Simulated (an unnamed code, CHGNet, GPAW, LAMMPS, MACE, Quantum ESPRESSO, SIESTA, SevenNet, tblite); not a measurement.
# Glassy 43SiO2-29B2O3-14K2O-14Al2O3 (mol %) (81 atoms) in GPAW

How do the settings of GPAW change the result for glassy 43SiO2-29B2O3-14K2O-14Al2O3 (mol %) (81 atoms)? A plane-wave run serves as the yardstick.

Method: the method is named at each step, in GPAW 26.7.0.

## (1) The starting structure

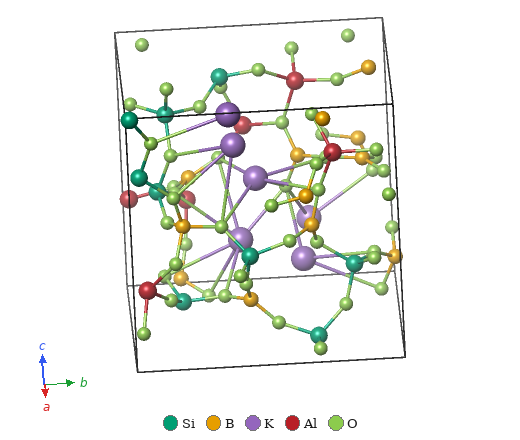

Start, viewed slightly off an axis; silicon teal, boron orange, potassium purple, aluminium red, oxygen green. Bonds to atoms that aren't drawn are left out.

The cell holds 81 atoms: 9 Si, 12 B, 6 K, 6 Al and 48 O. Its edges and angles: a = 10.280 Å, b = 10.280 Å, c = 10.280 Å, α = 90.0°, β = 90.0°, γ = 90.0°. 81 atoms (9 Si, 12 B, 6 K, 6 Al, 48 O) placed at random at 2.31 g/cm³, melted at 3000 K for 20 ps at fixed volume with the Buckingham and Coulomb pair potential of Guillot and Sator (Geochim. Cosmochim. Acta 71, 1249 (2007)) with the boron terms of Wang et al. (J. Non-Cryst. Solids 498, 294 (2018)). Quenched from 3000 K to 300 K at 10 K/ps and fixed volume, held 10 ps at zero pressure.

The yardstick, on the same geometry:

* method: Kohn-Sham DFT, PBE, SSSP efficiency 1.3.0 pseudopotentials, plane waves (Quantum ESPRESSO 7.5); sssp-pbe-1.3.0-efficiency, cutoffs 60/480 Ry, Γ point
* r.m.s. force component: 1.094 eV/Å
* longest force: 4.295 eV/Å
* pressure: 0.623 GPa
* gap (highest filled to lowest empty level): 2.846 eV
* time: 3.3 min on 4 MPI ranks of Arm Neoverse V1, shared host
* CPU time: 13 min

## (2) PBE, LCAO dzp, h 0.18 Å

Method: Kohn-Sham DFT, PBE, PAW, atomic orbitals (dzp).

Input file run.py:

```python
import numpy as np
from ase.io import read
from gpaw import GPAW, FermiDirac

atoms = read("structure.xyz")
atoms.calc = GPAW(
    mode="lcao",
    basis="dzp",
    h=0.18,
    xc="PBE",
    kpts={"size": (1, 1, 1), "gamma": True},
    occupations=FermiDirac(0.05),
    maxiter=200,
    symmetry={"point_group": False},
    txt="gpaw.txt",
)
energy = atoms.get_potential_energy(force_consistent=True)
forces = atoms.get_forces()
print(f"energy {energy:.6f} eV")
print("forces (eV/A)")
for i, (a, f) in enumerate(zip(atoms, forces)):
    print(f"{i:4d} {a.symbol:2s} {f[0]:10.5f} {f[1]:10.5f} {f[2]:10.5f}")
print(f"Fermi level {atoms.calc.get_fermi_level():.4f} eV")
for k in range(len(atoms.calc.get_ibz_k_points())):
    for s in range(atoms.calc.get_number_of_spins()):
        e = atoms.calc.get_eigenvalues(kpt=k, spin=s)
        n = np.searchsorted(e, atoms.calc.get_fermi_level())
        print(f"k {k} spin {s} levels about the Fermi level:", np.round(e[max(n - 6, 0):n], 4).tolist(), "|", np.round(e[n:n + 6], 4).tolist())
```

Input file structure.xyz:

```xyz
81
Lattice="10.27958 0.00000 0.00000 0.00000 10.27958 0.00000 0.00000 0.00000 10.27958" Properties=species:S:1:pos:R:3 pbc="T T T"
Si 8.88197 0.45066 7.38207
Si 8.62375 4.56557 3.87664
Si 5.33582 1.21176 5.56763
Si 4.89195 1.65974 8.51930
Si 10.19477 0.15861 10.18377
Si 7.24803 7.08685 0.04389
Si 2.84971 3.86122 9.22603
Si 5.69221 1.98427 1.18380
Si 6.40613 8.60236 2.58367
B 2.92547 6.71133 5.90952
B 3.81876 9.15880 5.96329
B 10.02259 7.56505 9.75419
B 3.96113 10.23322 1.94356
B 2.69058 2.48786 5.16199
B 7.31927 7.01386 4.55704
B 1.61698 2.04512 0.73016
B 8.01232 2.06044 5.02507
B 0.25668 9.11316 5.55128
B 9.99597 6.78535 6.64863
B 3.47768 9.57420 9.48816
B 6.78432 4.56393 1.49445
K 0.56383 7.07893 2.54378
K 3.51706 6.73271 1.91673
K 7.51006 4.13537 8.02774
K 3.69530 4.34970 2.88137
K 5.21072 4.99392 5.85247
K 9.37210 3.95805 9.90715
Al 7.46616 7.94838 7.49978
Al 1.82791 0.18863 4.13373
Al 2.38599 6.75985 8.74093
Al 1.37633 4.69314 6.71133
Al 8.31032 0.58594 2.60289
Al 0.26223 2.43194 3.44448
O 5.02281 9.41599 2.54605
O 8.89728 7.09260 0.07751
O 3.99732 3.02014 8.44868
O 7.77928 4.38517 2.47594
O 5.79614 1.73889 9.86079
O 0.83542 6.72377 9.53195
O 7.12354 7.34630 5.89853
O 5.79676 3.59765 1.35999
O 3.96052 1.90707 4.99022
O 4.39627 1.35505 1.80427
O 3.23149 5.35607 9.55723
O 1.62993 1.93780 4.46031
O 9.32471 0.33563 1.21566
O 7.72778 9.62343 7.59990
O 9.35987 0.95857 8.90890
O 2.54502 3.66549 5.85535
O 10.14728 4.12663 3.61389
O 6.37365 7.20691 3.53381
O 7.92545 3.53988 4.88845
O 3.85988 7.77167 6.08695
O 0.88178 2.29882 1.85865
O 8.49453 1.73776 6.34713
O 2.60947 9.70135 5.53802
[... 21 atom lines left out ...]
O 3.90655 0.36842 8.67597
O 5.61923 1.77796 7.09055
O 6.73292 8.20074 1.08234
O 0.31342 7.74751 5.80837
```

Started as:

```console
$ OMP_NUM_THREADS=1 python run.py > output.txt
```

The program printed:

```text
energy -560.132585 eV
forces (eV/A)
   0 Si    0.11777   -0.44955   -0.85693
   1 Si   -0.64078    0.14755    0.08419
   2 Si   -0.51084   -1.41311    0.85468
   3 Si   -2.16197   -1.55817    1.43424
   4 Si   -1.84539    0.50425   -1.51682
   5 Si    0.43967    1.78787   -1.10511
   6 Si   -1.23424   -1.41714   -1.44694
   7 Si    2.60844   -2.37428    0.34160
   8 Si   -0.97871    1.35948    2.00686
   9 B     0.74657    2.38313   -3.43670
  10 B    -2.22955    0.19860   -2.47860
  11 B     2.24237    1.06588   -1.84374
  12 B    -1.11580   -0.35411   -0.67166
  13 B     1.48857    1.28425    1.46843
  14 B    -0.00653   -0.40777    1.93612
  15 B     0.26182    0.44878   -0.25198
  16 B    -0.49691    0.39900    0.04825
  17 B    -1.36348    0.47251    1.58894
  18 B    -1.28053    2.24181    0.02475
  19 B     0.86881   -0.80919    1.41648
  20 B     1.73525   -0.76995    1.26086
  21 K    -0.86379    0.56006    0.79116
  22 K     0.57378    2.87457   -1.04594
  23 K    -0.84526   -0.10671   -1.50036
[...]
73 O     0.07801   -0.32840   -0.69153
  74 O     0.00159   -1.09186    0.33127
  75 O     1.73154   -0.42618   -0.45752
  76 O    -0.25249    0.23804    0.05277
  77 O    -0.43987   -0.62162   -0.99608
  78 O     1.52925    0.88384    0.02294
  79 O    -0.11236   -0.90067   -2.53619
  80 O     0.67433   -1.01894   -0.87704
Fermi level 4.0972 eV
k 0 spin 0 levels about the Fermi level: [2.2102, 2.3339, 2.4554, 2.4943, 2.7166, 2.8232] | [5.5293, 6.5743, 6.852, 7.4082, 7.4644, 7.6941]
```

gpaw.txt:

```text
Input parameters:
  mode=LCAO(),
  basis={'default': 'dzp'},
  h=0.18,
  kpts=MonkhorstPack(size=(1, 1, 1), gamma=True),
  maxiter=200,
  occupations=Occupations(name='fermi-dirac', width=0.05, fixmagmom=False),
  symmetry=Symmetry(point_group=False),
  xc=XC(name='PBE')
Unit cell  # Å
| periodic |         x |         y |         z |   lengths |    angles |
|----------|-----------|-----------|-----------|-----------|-----------|
|      yes | 10.279580 |  0.000000 |  0.000000 | 10.279580 | 90.000000 |
|      yes |  0.000000 | 10.279580 |  0.000000 | 10.279580 | 90.000000 |
|      yes |  0.000000 |  0.000000 | 10.279580 | 10.279580 | 90.000000 |
Number of symmetries: 1
Symmetry operations  # r_c * U_cc + t_c -> r_c
|   | kind |            matrix            |
|---|------|------------------------------|
| 0 |  E   |  1, 0, 0,  0, 1, 0,  0, 0, 1 |
BZ-sampling:
  Number of BZ points: 1
  Number of IBZ points: 1
  Monkhorst-Pack size: [1, 1, 1]
  Monkhorst-Pack shift: [0, 0, 0]
[... lines left out ...]
eigensolver:
density mixing:
  MSR1-Mixer
occupation numbers:
  Fermi-Dirac:
    width: 0.0500  # eV
FastPoissonSolver using
    Stencil: 6*3+1=19 point O(h^6) finite-difference Laplacian
xc functional:
  name: PBE with 2 nearest neighbor stencil
interpolation: tri-quintic # 5. degree polynomial
convergence criteria:
- Maximum [total energy] change in last 3 cyles: 0.0005 eV / valence electron
- Maximum integral of absolute [dens]ity change: 0.0001 electrons / valence electron
- Maximum integral of absolute [eigenst]ate change: 4e-08 eV^2 / valence electron
maximum number of iterations: 200
SCF iterations
|iter     |      energy | eigst |  dens |
|---------|-------------|-------|-------|
|iter:   1| -602.488639 |      c|       |
|iter:   2| -591.753999 |      c| -0.84 |
|iter:   3| -559.766361 |      c| -0.89 |
|iter:   4| -560.015260 |      c| -1.48 |
|iter:   5| -560.159602 |      c| -1.79 |
|iter:   6| -560.133439c|      c| -2.49 |
|iter:   7| -560.132740c|      c| -3.12 |
|iter:   8| -560.132597c|      c| -3.52 |
|iter:   9| -560.132586c|      c| -3.95 |
|iter:  10| -560.132585c|      c| -4.42c|
Converged in 10 steps
Energy contributions relative to reference atoms: (reference = -314885.942413)
Energy contributions:
  Kinetic:         591.957005
  Coulomb:        -537.045633
  Zero:             10.318491
  External:          0.000000
  Xc:             -625.362448
  Entropy:          -0.000000
  Spinorbit:         0.000000
  ----------------------------
  Free energy:    -560.132585
  Extrapolated:   -560.132585
dipole moment: (22.515617, 1.686770, 16.229735)  # |e|*Ang
Fermi level: 4.097
Eigenvalues  # (at kpt = [0.000, 0.000, 0.000])
| band index |      eig [eV] | occ [0-2] |
|------------|---------------|-----------|
|          0 |       -29.047 |     2.000 |
|        ... |               |           |
|        208 |         1.999 |     2.000 |
|        209 |         2.122 |     2.000 |
[...]
|        223 |         7.870 |     0.000 |
|        ... |               |           |
|        263 |        11.307 |     0.000 |
Gap: 2.706 eV
Transition (v -> c):
  (s=0, k=0, n=215, [0.00, 0.00, 0.00]) -> (s=0, k=0, n=216, [0.00, 0.00, 0.00])
No difference between direct/indirect transitions
```

Banners, paths, timers and routine set-up lines are dropped from the logs unmarked, and long logs keep their key lines alone; longer cuts are marked.

Compared with the plane-wave run:

- r.m.s. force component: 1.217 eV/Å
- r.m.s. difference of force components: 268.5 meV/Å
- longest difference of force vectors: 879.4 meV/Å
- force difference over r.m.s. force: 24.55 %
- slope of forces against the reference's: 1.089
- correlation of force components: 0.9786
- gap (highest filled to lowest empty level): 2.706 eV
- gap difference: -0.1395 eV

Length of the force difference by element (eV/Å):

```csv
element,atoms,mean,most
Al,6,0.22,0.28
B,12,0.20,0.30
K,6,0.30,0.52
O,48,0.53,0.88
Si,9,0.25,0.38
```

Levels nearest the highest filled one (eV from it): -0.61, -0.49, -0.37, -0.33, -0.11, 0.00, 2.71, 3.75, 4.03, 4.58, 4.64, 4.87.

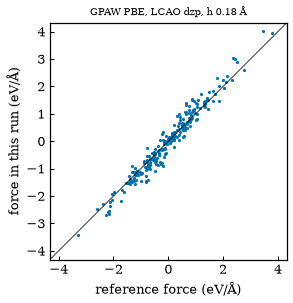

Force components against those of the reference; the line marks equality.

A closer look about K26, one of the 6 K atoms: 15 atoms, nearest first, numbered in the order of the input, with positions taken from that point.

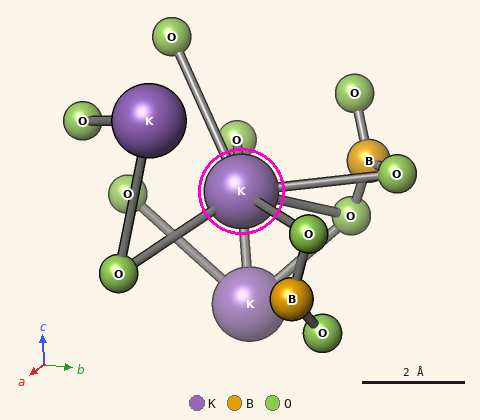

The atoms of the table, within 3.5 Å (arrows a, b, c point along x, y, z); some may hide others; the central atom is ringed.

```csv
atom,x,y,z,distance (Å),bonds,Fx,Fy,Fz (eV/Å)
K26,0.00,0.00,0.00,0.00,10,-0.07,0.06,0.14
B10,-2.29,1.72,0.06,2.86,3,0.75,2.38,-3.44
O49,-2.67,-1.33,0.00,2.98,4,0.19,-1.11,-1.10
O57,-2.46,1.21,-1.22,3.00,5,0.23,-0.29,1.16
O40,1.91,2.35,0.05,3.03,3,-0.96,-0.75,-2.28
O53,-1.35,2.78,0.23,3.10,3,0.58,-0.64,0.96
B15,2.11,2.02,-1.30,3.19,3,-0.01,-0.41,1.94
O52,2.71,-1.45,-0.96,3.23,4,-1.45,0.03,2.30
K24,2.30,-0.86,2.18,3.28,7,-0.85,-0.11,-1.50
O68,-2.84,1.20,1.22,3.32,4,0.22,-0.56,-0.43
K25,-1.52,-0.64,-2.97,3.40,6,-0.31,-2.67,0.67
O51,1.16,2.21,-2.32,3.41,4,-0.47,-0.82,0.14
O42,-1.25,-3.09,-0.86,3.44,4,-1.20,1.51,-0.88
O79,0.41,-3.22,1.24,3.47,4,1.53,0.88,0.02
O36,-1.21,-1.97,2.60,3.48,3,0.56,1.38,-0.84
```

Atoms are counted from 1 here, from 0 in the log.

Forces lie 25 % from the reference's.

## (3) PBE, grid h 0.2 Å

Method: Kohn-Sham DFT, PBE, PAW, finite differences on a real-space grid.

run.py, as its differences from that of step 2:

```diff
@@ -3,2 +3,3 @@
 from gpaw import GPAW, FermiDirac
+from ase.parallel import parprint as print
 
@@ -6,5 +7,4 @@
 atoms.calc = GPAW(
-    mode="lcao",
-    basis="dzp",
-    h=0.18,
+    mode="fd",
+    h=0.2,
     xc="PBE",
@@ -14,2 +14,3 @@
     symmetry={"point_group": False},
+    nbands=258,
     txt="gpaw.txt",
```

structure.xyz is that of step 2.

Started as:

```console
$ OMP_NUM_THREADS=1 mpirun -np 2 gpaw python run.py > output.txt
```

The program printed:

```text
energy -610.852471 eV
forces (eV/A)
   0 Si    0.04432   -0.39714   -0.70559
   1 Si   -0.59025    0.09197   -0.01356
   2 Si   -0.37139   -1.27243    0.85355
   3 Si   -2.02608   -1.28055    1.33811
   4 Si   -1.98143    0.65051   -1.57463
   5 Si    0.37718    1.54992   -1.18380
   6 Si   -1.17615   -1.21839   -1.32512
   7 Si    2.76821   -2.14310    0.22613
   8 Si   -0.81883    1.26708    1.94504
   9 B     0.76606    2.16094   -3.30922
  10 B    -2.14043    0.18794   -2.62324
  11 B     2.32729    0.85861   -1.67561
  12 B    -1.20195   -0.35972   -0.52601
  13 B     1.43219    1.30626    1.31971
  14 B    -0.11073   -0.52894    2.00303
  15 B     0.12709    0.53465   -0.13479
  16 B    -0.50008    0.49279    0.00643
  17 B    -1.40365    0.50058    1.38051
  18 B    -1.40531    1.97132    0.10512
  19 B     0.86084   -0.92043    1.29580
  20 B     1.68076   -0.78311    1.07459
  21 K    -0.72078    0.49950    0.81293
  22 K     0.51451    2.50111   -0.81217
  23 K    -0.64564   -0.13799   -1.33488
[...]
73 O     0.25476   -0.23205   -0.54524
  74 O     0.02318   -1.16087   -0.09445
  75 O     1.41030   -0.45952   -0.57554
  76 O    -0.57961    0.18625    0.11855
  77 O    -0.24990   -0.56917   -0.66867
  78 O     1.09231    0.55430   -0.03820
  79 O     0.00410   -1.18808   -2.32542
  80 O     0.41810   -0.81679   -0.71958
Fermi level 3.8185 eV
k 0 spin 0 levels about the Fermi level: [1.9972, 2.1461, 2.248, 2.299, 2.5298, 2.6326] | [5.4934, 6.3692, 6.6942, 7.0846, 7.1988, 7.3506]
```

gpaw.txt:

```text
Input parameters:
  mode=FD(),
  h=0.2,
  kpts=MonkhorstPack(size=(1, 1, 1), gamma=True),
  maxiter=200,
  nbands=258,
  occupations=Occupations(name='fermi-dirac', width=0.05, fixmagmom=False),
  symmetry=Symmetry(point_group=False),
  xc=XC(name='PBE')
Diagonalizing LCAO Hamiltonian
Converting LCAO to fd mode
       .------------------------.
      /|       B                |
[... lines left out ...]
  Converge bands: occupied
[... lines left out ...]
  Fermi-Dirac:
[... lines left out ...]
convergence criteria:
- Maximum [total energy] change in last 3 cyles: 0.0005 eV / valence electron
[... lines left out ...]
Converged in 18 steps
[... lines left out ...]
  Free energy:    -610.852471
  Extrapolated:   -610.852471
dipole moment: (22.407406, 2.058489, 16.283578)  # |e|*Ang
Fermi level: 3.818
Eigenvalues  # (at kpt = [0.000, 0.000, 0.000])
| band index |      eig [eV] | occ [0-2] |
|------------|---------------|-----------|
|          0 |       -28.698 |     2.000 |
|        ... |               |           |
|        208 |         1.846 |     2.000 |
|        209 |         1.943 |     2.000 |
[...]
|        223 |         7.544 |     0.000 |
|        ... |               |           |
|        257 |        10.413 |     0.000 |
Gap: 2.861 eV
Transition (v -> c):
  (s=0, k=0, n=215, [0.00, 0.00, 0.00]) -> (s=0, k=0, n=216, [0.00, 0.00, 0.00])
No difference between direct/indirect transitions
```

Numbers from this run, and their distance from the reference:

```
r.m.s. force component                           : 1.132 eV/Å
r.m.s. difference of force components            : 98.08 meV/Å
longest difference of force vectors              : 333.4 meV/Å
force difference over r.m.s. force               : 8.968 %
slope of forces against the reference's          : 1.032
correlation of force components                  : 0.9967
gap (highest filled to lowest empty level) : 2.861 eV
gap difference                                   : 0.0152 eV
```

Against the first run (25 %), the force difference from the reference is 9.0 % (18 SCF steps against 10).

The difference per atom is largest on O (0.20 eV/Å on average, against 0.078 on Si).

## (4) PBE, LCAO dzp, h 0.18 Å, other mixer settings

Method: Kohn-Sham DFT, PBE, PAW, atomic orbitals (dzp).

run.py, as its differences from that of step 3:

```diff
@@ -2,3 +2,3 @@
 from ase.io import read
-from gpaw import GPAW, FermiDirac
+from gpaw import GPAW, FermiDirac, Mixer
 from ase.parallel import parprint as print
@@ -7,4 +7,5 @@
 atoms.calc = GPAW(
-    mode="fd",
-    h=0.2,
+    mode="lcao",
+    basis="dzp",
+    h=0.18,
     xc="PBE",
@@ -12,5 +13,5 @@
     occupations=FermiDirac(0.05),
+    mixer=Mixer(0.1, 5, 50),
     maxiter=200,
     symmetry={"point_group": False},
-    nbands=258,
     txt="gpaw.txt",
```

structure.xyz is that of step 3.

The program printed:

```text
energy -560.132588 eV
forces (eV/A)
   0 Si    0.11828   -0.44941   -0.85695
   1 Si   -0.64073    0.14811    0.08302
   2 Si   -0.51131   -1.41199    0.85556
   3 Si   -2.16101   -1.55549    1.43401
   4 Si   -1.84495    0.50408   -1.51623
   5 Si    0.43921    1.78617   -1.10428
   6 Si   -1.23376   -1.41721   -1.44732
   7 Si    2.60951   -2.37325    0.34216
   8 Si   -0.97881    1.35732    2.00772
   9 B     0.74610    2.38409   -3.43755
  10 B    -2.23329    0.19994   -2.47783
  11 B     2.24516    1.06383   -1.84162
  12 B    -1.11936   -0.35330   -0.67183
  13 B     1.48842    1.28762    1.46838
  14 B    -0.00722   -0.40976    1.93715
  15 B     0.26060    0.45154   -0.25158
  16 B    -0.49816    0.39941    0.04876
  17 B    -1.36466    0.47343    1.58921
  18 B    -1.27937    2.24212    0.02618
  19 B     0.86887   -0.80882    1.41536
  20 B     1.73505   -0.76903    1.26016
  21 K    -0.86505    0.55986    0.79337
  22 K     0.57484    2.87470   -1.04525
  23 K    -0.84547   -0.10708   -1.50132
[...]
73 O     0.08048   -0.32796   -0.69301
  74 O     0.00641   -1.08781    0.33483
  75 O     1.73413   -0.42970   -0.45642
  76 O    -0.25147    0.23756    0.05272
  77 O    -0.44211   -0.62499   -0.99688
  78 O     1.52852    0.88535    0.02518
  79 O    -0.11375   -0.89902   -2.53677
  80 O     0.67724   -1.01881   -0.87220
Fermi level 4.1045 eV
k 0 spin 0 levels about the Fermi level: [2.2105, 2.3342, 2.4557, 2.4946, 2.7169, 2.8236] | [5.5293, 6.5742, 6.852, 7.4081, 7.4642, 7.694]
```

gpaw.txt:

```text
Input parameters:
  mode=LCAO(),
  basis={'default': 'dzp'},
  h=0.18,
  kpts=MonkhorstPack(size=(1, 1, 1), gamma=True),
  maxiter=200,
  mixer=Pulay(name='pulay', nmaxold=5, beta=0.1, weight=50, sigma=0.015, g_ss=None),
  occupations=Occupations(name='fermi-dirac', width=0.05, fixmagmom=False),
  symmetry=Symmetry(point_group=False),
  xc=XC(name='PBE')
Unit cell  # Å
[... lines left out ...]
  Fermi-Dirac:
[... lines left out ...]
convergence criteria:
- Maximum [total energy] change in last 3 cyles: 0.0005 eV / valence electron
[... lines left out ...]
Converged in 13 steps
[... lines left out ...]
  Kinetic:         592.359253
  Coulomb:        -537.396633
  Zero:             10.295419
  External:          0.000000
  Xc:             -625.390627
  Entropy:          -0.000000
  Spinorbit:         0.000000
  ----------------------------
  Free energy:    -560.132588
  Extrapolated:   -560.132588
dipole moment: (22.516253, 1.685995, 16.228195)  # |e|*Ang
Fermi level: 4.104
Eigenvalues  # (at kpt = [0.000, 0.000, 0.000])
| band index |      eig [eV] | occ [0-2] |
|------------|---------------|-----------|
|          0 |       -29.046 |     2.000 |
|        ... |               |           |
|        208 |         2.000 |     2.000 |
|        209 |         2.122 |     2.000 |
[...]
|        223 |         7.870 |     0.000 |
|        ... |               |           |
|        263 |        11.307 |     0.000 |
Gap: 2.706 eV
Transition (v -> c):
  (s=0, k=0, n=215, [0.00, 0.00, 0.00]) -> (s=0, k=0, n=216, [0.00, 0.00, 0.00])
No difference between direct/indirect transitions
```

Compared with the plane-wave run:

| Item | Value |
| --- | --- |
| r.m.s. force component | 1.217 eV/Å |
| r.m.s. difference of force components | 269.2 meV/Å |
| longest difference of force vectors | 883.9 meV/Å |
| force difference over r.m.s. force | 24.61 % |
| slope of forces against the reference's | 1.089 |
| correlation of force components | 0.9785 |
| gap (highest filled to lowest empty level) | 2.706 eV |
| gap difference | -0.1399 eV |
| energy less the same-level run's | 0 meV/atom |
| r.m.s. force difference from the same-level run | 2.081 meV/Å |

Against the first run (25 %), the force difference from the reference is 25 %: another solver or mixer reaches the same state.

(Continued in part 2 of 2.)

[Also dropped from logs without a mark: logging warnings of Python, and SIESTA's first energy breakdown and zero terms.]

[Logs are printed without paths, hosts, clocks, repeated set-up lines and the standing remarks that a program may print on its own settings, such as how far it seeks lower states.]

[Hosts, paths, dates, database ids (printed as entryN), source tags and the programs' standing remarks are cut or masked in the printed files.]
